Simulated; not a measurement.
**Run report: H$_{2}$, single-point calculation**

- system: H$_{2}$
- method: RKS PBE-QIDH (frozen core)/def2-TZVPP

The geometry comes from this level: PBE0-D4/def2-TZVP.

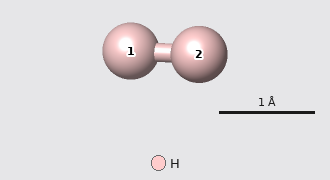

Fig. 1: The structure (ball-and-stick view, seen at a tilt; atoms are numbered from 1 in the order of the input).

The input:
```yaml
crystal:
  periodic: [false, false, false]
  atoms:
    - {symbol: H, position_ang: [1.239217, -2.664545, -0.294709]}
    - {symbol: H, position_ang: [0.571496, -2.351013, -0.182267]}
basis:
  gaussian: {orbitals: def2-TZVPP}
hamiltonian: {xc: {name: PBE-QIDH}}
```

Launched with:
```bash
dft run in.yaml --threads 8 --pin off --events-out ev --progress --plain --max-ram 19148MiB
```

Output:
```
Functional definition: PBE-QIDH
  name "PBE-QIDH"
  cite "Brémond, Sancho-García, Pérez-Jiménez & Adamo, J. Chem. Phys. 141, 031101 (2014) doi:10.1063/1.4890314"
  cite "Perdew, Burke & Ernzerhof, Phys. Rev. Lett. 77, 3865 (1996) doi:10.1103/PhysRevLett.77.3865"
  parameter a = 3^(-1/3)
  parameter c = 1/3
  exchange = (1 - a)*pbe_x + a*exact_x
  correlation = (1 - c)*pbe_c + c*(mp2_os + mp2_ss)
145 factors; integrals over basis functions are off by at most 7.3e-4 eV
mean field evaluation 1: about -31.5145 eV, gradient 2.0e0 eV
mean field evaluation 2: about -31.5115 eV, gradient 2.0e0 eV
mean field evaluation 4: about -31.5273 eV, gradient 1.1e-2 eV
mean field evaluation 8: about -31.5272 eV, gradient 2.9e-5 eV
mean field -31.52724562 eV, -1.1586049067 hartree, gradient 1.4e-6 eV, S^2 0.000000; 0 other end points of the search recorded, 0 dependent functions left out
reference -31.52725204 eV, -1.1586051426 hartree; 1, 1 occupied and 27, 27 virtual orbitals, 145 factors
second order -0.95920928 eV of doubles, -0.00000000 eV of singles
Total energy: -31.84698847 eV, -1.1703552396 hartree
```

Key numbers:

- outcome: converged
- total energy: −31.8470 eV
- mean-field energy: −31.5273 eV
- SCF solution under orbital rotations: stable
- hardware: 8 threads of Arm Neoverse V2, 23 GiB of memory available, shared host
- peak memory: 0.56 GiB

Cost: the run behind this (2 atoms in its input) took 0.1 s on 8 threads of Arm Neoverse V2. The machine was shared, so the time is rough. The program was a development build.
